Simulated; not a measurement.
# Charge state −1 of La_Mg in MgO (Fm-3m)

How does the lattice of MgO (Fm-3m) respond to La_Mg at charge −1, and which states lie at the filling edge? The model is a cell of 54 host atoms with 1 Mg taken out and 1 La put in.

Main program and level: unnamed code; plane-wave PAW DFT, r2SCAN; relaxation and single points of a defect supercell at fixed charge in a uniform background.

## 1. Starting point

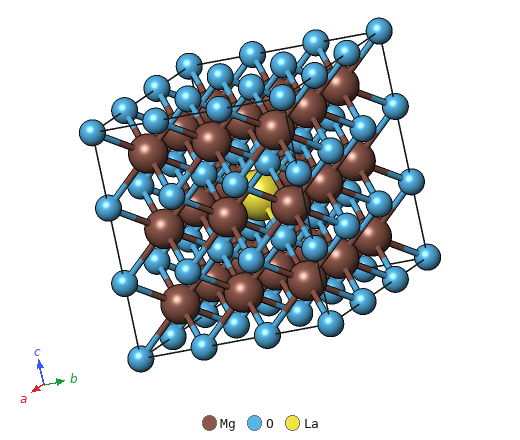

Start, viewed slightly off an axis; magnesium brown, oxygen blue, lanthanum yellow. Bonds to atoms that aren't drawn are left out. Some periodic images of atoms are drawn too.

The cell holds 54 atoms: 26 Mg, 27 O and 1 La. Cell: a = 8.925 Å, b = 8.925 Å, c = 8.925 Å, α = 60.0°, β = 60.0°, γ = 60.0°. It derives from MgO (space group Fm-3m). Nearest the centre at fractional (0.667, 0.667, 0.333): La51 at 0.00 Å, O28 at 2.10 Å, O32 at 2.10 Å, O44 at 2.10 Å, O50 at 2.10 Å, O46 at 2.10 Å, O34 at 2.10 Å, Mg35 at 2.98 Å. The cell carries charge −1.

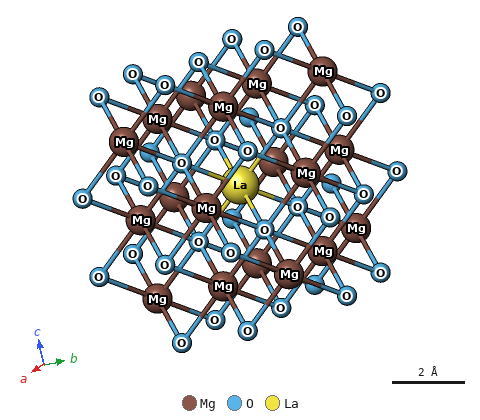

The atoms within 5 Å of the centre.

Known beforehand: the electronic dielectric constant, 3.24, and the static one, 10.37, from a response run on this crystal (DFPT, PBEsol) at that run's own cell.

The cell's shortest repeat is 8.9 Å.

Spin is on, and the cell's moment is fixed at 2 μB.

## 2. Relaxation, r2SCAN

Random displacements of about 0.05 Å break the site symmetry at the start, so that the relaxation can reach a distorted minimum if there is one. Forces are taken at one point at (¼, ¼, ¼). The cell holds 1 electron more than the neutral one, with a uniform background that keeps it neutral on the whole. The moment is locked at 2 μB to get this spin state; other moments, where tried, are runs of their own.

qm1_M2.relax/input.yaml reads:

```yaml
crystal:
  lattice:
    - [0.0, 6.31124291, 6.31124291]
    - [6.31124291, 0.0, 6.31124291]
    - [6.31124291, 6.31124291, 0.0]
  atoms:
    - { symbol: Mg, position: [0.0, 0.0, 0.0] }
    - { symbol: O, position: [0.16666667, 0.16666667, 0.16666667] }
    - { symbol: Mg, position: [0.0, 0.0, 0.33333333] }
    - { symbol: O, position: [0.16666667, 0.16666667, 0.5] }
    - { symbol: Mg, position: [0.0, 0.0, 0.66666667] }
    - { symbol: O, position: [0.16666667, 0.16666667, 0.83333333] }
    - { symbol: Mg, position: [0.0, 0.33333333, 0.0] }
    - { symbol: O, position: [0.16666667, 0.5, 0.16666667] }
    - { symbol: Mg, position: [0.0, 0.33333333, 0.33333333] }
    - { symbol: O, position: [0.16666667, 0.5, 0.5] }
    - { symbol: Mg, position: [0.0, 0.33333333, 0.66666667] }
    - { symbol: O, position: [0.16666667, 0.5, 0.83333333] }
    - { symbol: Mg, position: [0.0, 0.66666667, 0.0] }
    - { symbol: O, position: [0.16666667, 0.83333333, 0.16666667] }
    - { symbol: Mg, position: [0.0, 0.66666667, 0.33333333] }
    - { symbol: O, position: [0.16666667, 0.83333333, 0.5] }
    - { symbol: Mg, position: [0.0, 0.66666667, 0.66666667] }
    - { symbol: O, position: [0.16666667, 0.83333333, 0.83333333] }
    - { symbol: Mg, position: [0.33333333, 0.0, 0.0] }
    - { symbol: O, position: [0.5, 0.16666667, 0.16666667] }
    - { symbol: Mg, position: [0.33333333, 0.0, 0.33333333] }
    - { symbol: O, position: [0.5, 0.16666667, 0.5] }
    - { symbol: Mg, position: [0.33333333, 0.0, 0.66666667] }
    - { symbol: O, position: [0.5, 0.16666667, 0.83333333] }
    - { symbol: Mg, position: [0.33333333, 0.33333333, 0.0] }
    - { symbol: O, position: [0.5, 0.5, 0.16666667] }
    - { symbol: Mg, position: [0.33333333, 0.33333333, 0.33333333] }
    - { symbol: O, position: [0.5, 0.5, 0.5] }
    - { symbol: Mg, position: [0.33333333, 0.33333333, 0.66666667] }
    - { symbol: O, position: [0.5, 0.5, 0.83333333] }
    - { symbol: Mg, position: [0.33333333, 0.66666667, 0.0] }
    - { symbol: O, position: [0.5, 0.83333333, 0.16666667] }
    - { symbol: Mg, position: [0.33333333, 0.66666667, 0.33333333] }
    - { symbol: O, position: [0.5, 0.83333333, 0.5] }
    - { symbol: Mg, position: [0.33333333, 0.66666667, 0.66666667] }
    - { symbol: O, position: [0.5, 0.83333333, 0.83333333] }
    - { symbol: Mg, position: [0.66666667, 0.0, 0.0] }
    - { symbol: O, position: [0.83333333, 0.16666667, 0.16666667] }
    - { symbol: Mg, position: [0.66666667, 0.0, 0.33333333] }
    - { symbol: O, position: [0.83333333, 0.16666667, 0.5] }
    - { symbol: Mg, position: [0.66666667, 0.0, 0.66666667] }
    - { symbol: O, position: [0.83333333, 0.16666667, 0.83333333] }
    - { symbol: Mg, position: [0.66666667, 0.33333333, 0.0] }
    - { symbol: O, position: [0.83333333, 0.5, 0.16666667] }
    - { symbol: Mg, position: [0.66666667, 0.33333333, 0.33333333] }
    - { symbol: O, position: [0.83333333, 0.5, 0.5] }
    - { symbol: Mg, position: [0.66666667, 0.33333333, 0.66666667] }
    - { symbol: O, position: [0.83333333, 0.5, 0.83333333] }
    - { symbol: Mg, position: [0.66666667, 0.66666667, 0.0] }
    - { symbol: O, position: [0.83333333, 0.83333333, 0.16666667] }
    - { symbol: La, position: [0.66666667, 0.66666667, 0.33333333] }
    - { symbol: O, position: [0.83333333, 0.83333333, 0.5] }
    - { symbol: Mg, position: [0.66666667, 0.66666667, 0.66666667] }
    - { symbol: O, position: [0.83333333, 0.83333333, 0.83333333] }
  host:
    repeats: [3, 3, 3]
    atoms:
      - { symbol: Mg, position: [0.0, 0.0, 0.0] }
      - { symbol: O, position: [0.5, 0.5, 0.5] }
total_charge: -1
basis:
  ecutwfc: 500
  xc_grid: 2
hamiltonian:
  xc: r2scan
  pseudopotentials: { kind: paw, paw: { folder: soft_1 } }
kpoints:
  mp_grid: { grid: [1, 1, 1], shift: [0.25, 0.25, 0.25] }
magnetization:
  spin_polarized: true
  initial_magnetization: 2
  spin_locking: { lock_magnetization: hard }
scf:
  occupations: { method: fixed }
  max_iter: 80
output:
  forces: true
  charged_corrections:
    epsilon: 3.24
    static_epsilon: 10.37
    defect_position: [0.666667, 0.666667, 0.333333]
relax:
  f_tol: 0.02
  max_steps: 80
  random_displacement: { amplitude: 0.05, seed: 9079 }
checkpoint:
  write: "../qm1_M2.relax.run"
  compress: false
  write_wavefunctions: true
  write_every: 100000
```

Started as:

```console
$ dft run input.yaml --threads 4 --pin off --max-ram 7536MiB --backend cpu --events-out ev --progress --plain --runs-dir out
```

Numbers of over 12 decimals in the logs are rounded to 6 here.

The program printed:

```text
[... repeated set-up lines and file paths are left out, and long positions are rounded to six places ...]
Warning: This run holds its total moment fixed (magnetization.spin_locking.lock_magnetization: hard) and mixes its density by anderson or broyden (scf.mixing.algorithm, typed or taken by auto). [...]
Engine: dft, aarch64-unknown-linux-gnu
Pseudopotentials: kind: paw
Pseudopotential: Mg, paw, valence charge 10, recommended cutoff 500 eV (meta_gga), soft_1/Mg.paw
Pseudopotential: O, paw, valence charge 6, recommended cutoff 500 eV (meta_gga), soft_1/O.paw
Pseudopotential: La, paw, valence charge 11, recommended cutoff 500 eV (meta_gga), soft_1/La.paw
Functional definition: r2SCAN
  parameter k0 = 0.174
  parameter k1 = 0.065
  parameter a1 = 4.9479
  exchange = r2scan_x(k0 = k0, k1 = k1, a1 = a1)
  correlation = r2scan_c
Crystal: 54 atoms, lattice volume = 502.776 Å³
Basis set: ecut = 500 eV, 12675 PW (Γ), exchange–correlation on 144×144×144 points (8 copies of the dense FFT grid, shifted against one another)
Bands: 272, of which v1, the nominal top of the filled ones, is band 217 counted from 1 (216 counted from 0)
Symmetry: 1 space group operations
k-points: 1
Non-local potential: Mg, projectors of the file, l = 0: 3, l = 1: 2, l = 2: 1
Non-local potential: O, projectors of the file, l = 0: 2, l = 1: 2, l = 2: 1
Non-local potential: La, projectors of the file, l = 0: 3, l = 1: 2, l = 2: 2, l = 3: 3
PAW form: soft (Blöchl's): semilocal exchange-correlation on the pseudo side does not see the compensation charge
PAW frozen core: Mg, regenerated for the run's functional (the file was generated under x = pbe(κ = 0.804, μ = 0.219515), c = pbe(β = 0.066725))
PAW frozen core: O, regenerated for the run's functional (the file was generated under x = pbe(κ = 0.804, μ = 0.219515), c = pbe(β = 0.066725))
PAW frozen core: La, regenerated for the run's functional (the file was generated under x = pbe(κ = 0.804, μ = 0.219515), c = pbe(β = 0.066725))
PAW one-centre angular grid: Mg, 302 points (default); XC on 224 Gauss nodes
PAW one-centre angular grid: O, 302 points (default); XC on 160 Gauss nodes
PAW one-centre angular grid: La, 974 points (default); XC on 160 Gauss nodes
Initial density: superposition of atomic densities (chi_scale 0.1, normalization cell, long waves kept (reshape's long-wave potential 0.05 eV rms))
Starting moments: Σ|m| = 2 μB on 54 of 54 sites
Initial wavefunctions: pseudopotential atomic-orbital guess
Functional: x = r2scan, c = r2scan; τ floored in thin density (d = 2e-4 eV/Å³)
SCF iter   1: F=—  HF=-71761.854272 eV  |F-HF|=—  |Δ(HF+E_count)|=         —  Δρ=7.30e-2 (↑7.30e-2 ↓4.12e-2)  dr2=7.99e1  dr2_τ=6.82e-1  dr2_m=3.83e0  M=2.000 μB ∫|m|=2.146 μB  β_m=1.20  ethr=3.10e-3  ⟨swp⟩=4.0  Hψ=1550  notcnv=0  defer=102
preconditioner: auto → Resta (q_TF=auto, 2.662 Å⁻¹)  ε∞=3.4  [insulator: Δε(μ)=0.017 eV  Ē_g=15.749 eV  n_scr=168 (ndim 8)  ℏωp=24.5 eV  f_vac=0.000  ε∞_Penn≈3.4]
spin=Collinear: Resta preconditioning applied to the charge; magnetization (m = ρ↑ − ρ↓) channel mixes plain (no charge-response kernel on spin).
SCF iter   2: F=—  HF=-71758.374694 eV  |F-HF|=—  |Δ(HF+E_count)|=    3.48e0  Δρ=4.79e-2 (↑4.79e-2 ↓3.48e-2)  dr2=9.40e0  dr2_τ=4.08e-1  dr2_m=4.60e0  M=2.000 μB ∫|m|=2.111 μB  β_m=1.20  ethr=3.10e-3  ⟨swp⟩=4.0  Hψ=948  notcnv=0  defer=105  κ⁻¹=1.0e0(r=1)
SCF iter   3: F=—  HF=-71763.302506 eV  |F-HF|=—  |Δ(HF+E_count)|=    4.93e0  Δρ=2.07e-2 (↑2.04e-2 ↓2.07e-2)  dr2=5.23e0  dr2_τ=5.68e-2  dr2_m=1.13e-2  M=2.000 μB ∫|m|=2.066 μB  β_m=1.20  ethr=2.17e-3  ⟨swp⟩=2.0  Hψ=818  notcnv=0  defer=106  κ⁻¹=4.6e-2(r=2)
SCF iter   4: F=—  HF=-71764.973880 eV  |F-HF|=—  |Δ(HF+E_count)|=    1.67e0  Δρ=1.31e-2 (↑1.31e-2 ↓1.28e-2)  dr2=2.18e0  dr2_τ=3.41e-2  dr2_m=3.97e-3  M=2.000 μB ∫|m|=2.081 μB  β_m=1.20  ethr=1.20e-3  ⟨swp⟩=2.5  Hψ=754  notcnv=0  defer=101  κ⁻¹=7.8e-3(r=3)
SCF iter   5: F=—  HF=-71766.263302 eV  |F-HF|=—  |Δ(HF+E_count)|=    1.29e0  Δρ=4.91e-3 (↑4.91e-3 ↓4.22e-3)  dr2=2.54e-1  dr2_τ=4.46e-3  dr2_m=2.03e-2  M=2.000 μB ∫|m|=2.078 μB  β_m=1.20  ethr=5.03e-4  ⟨swp⟩=3.0  Hψ=839  notcnv=0  defer=106  κ⁻¹=7.3e-4(r=4)
SCF iter   6: F=—  HF=-71766.321513 eV  |F-HF|=—  |Δ(HF+E_count)|=   5.82e-2  Δρ=2.32e-3 (↑2.32e-3 ↓2.22e-3)  dr2=5.51e-2  dr2_τ=1.05e-3  dr2_m=3.31e-3  M=2.000 μB ∫|m|=2.070 μB  β_m=1.20  ethr=5.85e-5  ⟨swp⟩=2.5  Hψ=815  notcnv=0  defer=106  κ⁻¹=4.6e-4(r=5)
SCF iter   7: F=—  HF=-71766.348611 eV  |F-HF|=—  |Δ(HF+E_count)|=   2.71e-2  Δρ=2.25e-3 (↑2.25e-3 ↓1.42e-3)  dr2=1.02e-1  dr2_τ=6.50e-4  dr2_m=3.84e-3  M=2.000 μB ∫|m|=2.063 μB  β_m=1.20  ethr=1.27e-5  ⟨swp⟩=4.0  Hψ=679  notcnv=0  defer=106  κ⁻¹=3.6e-5(r=6)
SCF iter   8: F=—  HF=-71766.345048 eV  |F-HF|=—  |Δ(HF+E_count)|=   3.56e-3  Δρ=1.66e-3 (↑1.66e-3 ↓1.38e-3)  dr2=5.16e-2  dr2_τ=4.12e-4  dr2_m=1.04e-3  M=2.000 μB ∫|m|=2.060 μB  β_m=1.20  ethr=1.27e-5  ⟨swp⟩=3.5  Hψ=677  notcnv=0  defer=106  κ⁻¹=2.1e-5(r=7)
SCF iter   9: F=—  HF=-71766.354324 eV  |F-HF|=—  |Δ(HF+E_count)|=   9.28e-3  Δρ=1.38e-3 (↑1.38e-3 ↓7.00e-4)  dr2=2.37e-2  dr2_τ=1.91e-4  dr2_m=1.36e-3  M=2.000 μB ∫|m|=2.061 μB  β_m=1.20  ethr=1.19e-5  ⟨swp⟩=5.0  Hψ=685  notcnv=0  defer=106  κ⁻¹=4.1e-6(r=8)
SCF iter  10: F=—  HF=-71766.354502 eV  |F-HF|=—  |Δ(HF+E_count)|=   1.78e-4  Δρ=4.95e-4 (↑4.95e-4 ↓4.44e-4)  dr2=3.81e-3  dr2_τ=3.40e-5  dr2_m=6.37e-5  M=2.000 μB ∫|m|=2.062 μB  β_m=1.20  ethr=5.46e-6  ⟨swp⟩=3.5  Hψ=754  notcnv=0  defer=106  κ⁻¹=4.6e-5(r=8)
SCF iter  11: F=—  HF=-71766.356558 eV  |F-HF|=—  |Δ(HF+E_count)|=   2.06e-3  Δρ=2.40e-4 (↑2.40e-4 ↓2.28e-4)  dr2=1.20e-3  dr2_τ=1.03e-5  dr2_m=3.16e-5  M=2.000 μB ∫|m|=2.061 μB  β_m=1.20  ethr=8.79e-7  ⟨swp⟩=2.0  Hψ=724  notcnv=0  defer=106  κ⁻¹=7.6e-5(r=8)
SCF iter  12: F=—  HF=-71766.357009 eV  |F-HF|=—  |Δ(HF+E_count)|=   4.51e-4  Δρ=1.72e-4 (↑1.72e-4 ↓9.91e-5)  dr2=3.66e-4  dr2_τ=4.21e-6  dr2_m=3.69e-5  M=2.000 μB ∫|m|=2.060 μB  β_m=1.20  ethr=2.75e-7  ⟨swp⟩=2.0  Hψ=674  notcnv=0  defer=106  κ⁻¹=8.1e-5(r=8)
SCF iter  13: F=—  HF=-71766.357087 eV  |F-HF|=—  |Δ(HF+E_count)|=   7.76e-5  Δρ=9.30e-5 (↑9.30e-5 ↓4.73e-5)  dr2=1.06e-4  dr2_τ=9.97e-7  dr2_m=8.28e-6  M=2.000 μB ∫|m|=2.060 μB  β_m=1.20  ethr=8.43e-8  ⟨swp⟩=2.5  Hψ=723  notcnv=0  defer=106  κ⁻¹=4.5e-5(r=8)
SCF iter  14: F=—  HF=-71766.357104 eV  |F-HF|=—  |Δ(HF+E_count)|=   1.71e-5  Δρ=8.11e-5 (↑8.11e-5 ↓4.11e-5)  dr2=9.29e-5  dr2_τ=8.27e-7  dr2_m=5.81e-6  M=2.000 μB ∫|m|=2.060 μB  β_m=1.20  ethr=2.44e-8  ⟨swp⟩=2.0  Hψ=670  notcnv=0  defer=106  κ⁻¹=2.0e-5(r=8)
[...]
relax step   6: F+E_penalty+E_count = -71771.71959522 eV  Δ(F+E_penalty+E_count) = -7.324e-3 eV  max|allowed force component| = 6.109e-2 eV/Å  Δτ_max = 0.0113 Å  (10 SCF iters, dr2 threshold 7.79e-7 eV, accepted)
relax step   7: F+E_penalty+E_count = -71771.72214652 eV  Δ(F+E_penalty+E_count) = -2.551e-3 eV  max|allowed force component| = 3.681e-2 eV/Å  Δτ_max = 0.0085 Å  (10 SCF iters, dr2 threshold 5.00e-7 eV, accepted)
relax step   8: F+E_penalty+E_count = -71771.72304135 eV  Δ(F+E_penalty+E_count) = -8.948e-4 eV  max|allowed force component| = 2.500e-2 eV/Å  Δτ_max = 0.0064 Å  (10 SCF iters, dr2 threshold 4.05e-7 eV, accepted)
relax step   9: F+E_penalty+E_count = -71771.72367121 eV  Δ(F+E_penalty+E_count) = -6.299e-4 eV  max|allowed force component| = 2.399e-2 eV/Å  Δτ_max = 0.0078 Å  (10 SCF iters, accepted)
relax step  10: F+E_penalty+E_count = -71771.72401344 eV  Δ(F+E_penalty+E_count) = -3.422e-4 eV  max|allowed force component| = 2.722e-2 eV/Å  Δτ_max = 0.0124 Å  (12 SCF iters, accepted)
relax step  11: F+E_penalty+E_count = -71771.72427388 eV  Δ(F+E_penalty+E_count) = -2.604e-4 eV  max|allowed force component| = 1.070e-2 eV/Å  Δτ_max = 0.0041 Å  (7 SCF iters, dr2 threshold 6.83e-7 eV, accepted)
iter 1 solved again at ethr=2.45e-11 eV; its pass at ethr=3.10e-3 eV (dr2=1.06e-7 eV) is discarded
SCF iter   1: F=—  HF=-71771.724274 eV  |F-HF|=—  |Δ(HF+E_count)|=         —  Δρ=2.89e-6 (↑2.89e-6 ↓2.71e-6)  dr2=1.07e-7  dr2_τ=1.52e-9  dr2_m=9.81e-10  M=2.000 μB ∫|m|=2.070 μB  β_m=1.20  ethr=2.45e-11  ⟨swp⟩=1.0  Hψ=1328  notcnv=0  defer=101
SCF iter   2: F=-71771.724274 eV  HF=-71771.724274 eV  |F-HF|=1.00e-8  |Δ(HF+E_count)|=   1.47e-8  Δρ=2.04e-6 (↑1.97e-6 ↓2.04e-6)  dr2=5.60e-8  dr2_τ=8.12e-10  dr2_m=1.56e-10  M=2.000 μB ∫|m|=2.070 μB  ethr=2.30e-11  ⟨swp⟩=2.0  Hψ=1223  notcnv=0
SCF 12 converged in 2 iterations: F = -71771.724274 eV  dr2 = 5.60e-8
relax step  12: F+E_penalty+E_count = -71771.72427390 eV  Δ(F+E_penalty+E_count) = -1.982e-8 eV  max|allowed force component| = 1.069e-2 eV/Å  Δτ_max = 0.0000 Å  (2 SCF iters, accepted)
NSCF: frozen V_eff on 1 k-points
the band table was solved once a step of the walk had ended and its energy, with any forces and stress, was formed, with the checks that follow a solve (2369 applications of the Hamiltonian). They found nothing against the state; [...]
iter 1 solved again at ethr=1.28e-11 eV; its pass at ethr=3.10e-3 eV (dr2=5.58e-8 eV) is discarded
SCF iter   1: F=—  HF=-71771.724274 eV  |F-HF|=—  |Δ(HF+E_count)|=         —  Δρ=2.04e-6 (↑1.97e-6 ↓2.04e-6)  dr2=5.60e-8  dr2_τ=8.12e-10  dr2_m=1.56e-10  M=2.000 μB ∫|m|=2.070 μB  β_m=1.20  ethr=1.28e-11  ⟨swp⟩=1.0  Hψ=1510  notcnv=0
SCF iter   2: F=-71771.724274 eV  HF=-71771.724274 eV  |F-HF|=1.03e-8  |Δ(HF+E_count)|=   9.27e-9  Δρ=1.49e-6 (↑1.49e-6 ↓1.49e-6)  dr2=3.03e-8  dr2_τ=4.58e-10  dr2_m=8.15e-11  M=2.000 μB ∫|m|=2.070 μB  ethr=1.28e-11  ⟨swp⟩=3.0  Hψ=1131  notcnv=0
SCF 13 converged in 2 iterations: F = -71771.724274 eV  dr2 = 3.03e-8
NSCF: frozen V_eff on 1 k-points
the band table was solved once a step of the walk had ended and its energy, with any forces and stress, was formed, with the checks that follow a solve (1630 applications of the Hamiltonian). They found nothing against the state; [...]
SCF converged after 2 iterations
Stability not checked: this state was not tested for a lower state beside it, because the mixer in use, unlike msr1, does not test its closes by its own steps (another_mixer; see scf.mixing.algorithm and scf.lower_state_search)
Magnetization: 2.0000 μB (218.0000 up, 216.0000 down)
Absolute magnetization: 2.0718 μB (∫|ρ↑−ρ↓|, with the PAW one-centre terms)
Spin contamination: 0.0058 ħ² per cell (⟨S²⟩ above its minimum at these occupations)
Per-site moments (μB) at R_I (Å): [(0.00131698, 0.786299), (0.00498401, 0.856779), (0.00341604, 0.856344), [... 51 left out ...]
Free energy (F): -71771.724274 eV
Harris-Foulkes:  -71771.724274 eV  (|F-HF|=1.03e-8)
Internal energy: -71771.724274 eV  (E = F + TS)
E sigma→0 (E₀):  -71771.724274 eV
Fermi energy:    14.117722 (↑ 14.117722, ↓ 8.433575) eV
--- Per-component energies (eV) ---
  E_band       = -7905.319460
  E_kinetic    = 6773.961491
  E_local      = -44408.144171  (includes V_loc(G=0)·N_el)
  E_nonlocal   = 6556.074494
  E_hartree    = 14852.534508
  E_xc         = -2796.017674
  E_vxc        = -3990.137824  (∫ρ·V_xc dr)
  E_paw        = -17802.611121  (= ΣΔE_a)
  E_vpaw       = -2793.906456  (= ΣTr[D̂ρ^β])
  E_aug_tail   = 0.007398  (compensation charges beyond the density's cutoff)
  E_vtau       = 251.757416  (kinetic-family band-sum trace: ∫τ·v_τ [+ j·A + Jᵃ·Aᵃ] dr)
  E_ewald      = -34946.053602
  E_core_change = -1.475597  (= ΣΔE_core)
  E_smearing   = -0.000000  (= −TS)
  E_closure    = -0.000000  (closes the sum)
  E_deformation_potential = -19.230774  (in the stress; not in F)
  Σ components = -71771.724274   (vs F -71771.724274, Δ=0.00e0)
--- Forces (eV/Å), atoms counted from 1 ---
  atom   1  Mg    -0.00329587     0.00005936     0.00655033
  atom   2  O      0.00440262    -0.00280842     0.00032700
  [... 25 atoms left out ...]
  atom  28  O     -0.00040341    -0.00144928     0.00350084
  [... 3 atoms left out ...]
  atom  32  O     -0.00082174     0.00505904    -0.00234356
  [... 1 atom left out ...]
  atom  34  O     -0.00547575     0.00151997    -0.00034968
  atom  35  Mg     0.00720515     0.00309313    -0.00778970
  [... 8 atoms left out ...]
  atom  44  O      0.00683686    -0.00022662    -0.00239543
  [... 1 atom left out ...]
  atom  46  O      0.00275086     0.00412675     0.00078846
  atom  47  Mg    -0.00373236     0.00506347     0.00029709
  [... 2 atoms left out ...]
  atom  50  O      0.00065230     0.00125028    -0.00423029
  atom  51  La     0.00701047     0.00517520     0.00854396
  [... 1 atom left out ...]
  atom  53  Mg    -0.00080052     0.01081222     0.00070510
  [... 1 atom left out ...]
  max |Σ_I F_I| component: 7.74e-3 eV/Å
--- Charged-cell corrections in eV (Makov–Payne, q = -1.000 e, ε = 10.370) ---
  F (periodic)     = -71771.724274  (uncorrected; the corrections below are reported, never added to it)
  E_corr1          = +0.252188  (monopole, q²α_M/2εL)
  F Makov-Payne    = -71771.472086  (F + E_corr1; no measured alignment; for a localised charge, not one spread in a band: unchecked)
  no potential alignment in this run, which stands beside a crystal: run the host's input off dft write-host-input, and read the two finished runs by dft place-levels (neither reads a slab, a wire or a sheet, whose cell leaves a vacuum)
--- Band table (eV) ---
  k-point 0 ↑: bands = ["-66.9300", "-66.8777", "-66.7801", "-66.7774", [... 264 left out ...] "21.4866", "21.5292", "21.5495", "21.6982"]
  k-point 0 ↓: bands = ["-66.9250", "-66.8625", "-66.7778", "-66.7752", [... 264 left out ...] "21.5662", "21.6108", "21.7066", "21.7784"]
--- Relaxed structure (12 steps of the walk, 12 accepted, 0 SCFs on fresh bases) ---
  F+E_penalty+E_count = -71771.72427390 eV   max|allowed force component| = 1.069e-2 eV/Å
  atoms:
    - { symbol: Mg, position: [0.004410, 0.002113, -0.004021] }
    - { symbol: O, position: [0.166760, 0.166032, 0.166522] }
    [... 25 atoms left out ...]
    - { symbol: O, position: [0.478828, 0.486838, 0.522322] }
    [... 3 atoms left out ...]
    - { symbol: O, position: [0.480603, 0.848141, 0.147220] }
    [... 1 atom left out ...]
    - { symbol: O, position: [0.469702, 0.841768, 0.530095] }
    - { symbol: Mg, position: [0.324976, 0.665665, 0.675382] }
    [... 8 atoms left out ...]
    - { symbol: O, position: [0.855694, 0.486836, 0.145420] }
    [... 1 atom left out ...]
    - { symbol: O, position: [0.852954, 0.474818, 0.519595] }
    - { symbol: Mg, position: [0.667980, 0.326889, 0.671909] }
    [... 2 atoms left out ...]
    - { symbol: O, position: [0.863407, 0.841746, 0.136400] }
    - { symbol: La, position: [0.666781, 0.670996, 0.333420] }
    [... 1 atom left out ...]
    - { symbol: Mg, position: [0.667940, 0.668096, 0.668517] }
    [... 1 atom left out ...]
```

Wall time 6.4 min (4 threads of Arm Neoverse V1, shared host); peak memory 2.5 GiB.

(Continued in part 2 of 2.)

[Logs are printed without paths, hosts, clocks, repeated set-up lines and the standing remarks that a program may print on its own settings, such as how far it seeks lower states.]

[Hosts, paths, dates, database ids (printed as entryN), source tags and the programs' standing remarks are cut or masked in the printed files.]

[A defect's name tells the site on which it was built; relaxed atoms can leave that site.]

[For some hosts the program warned that the k-mesh of the response run may be too coarse for force constants and the static dielectric constant; such warnings are not shown here.]
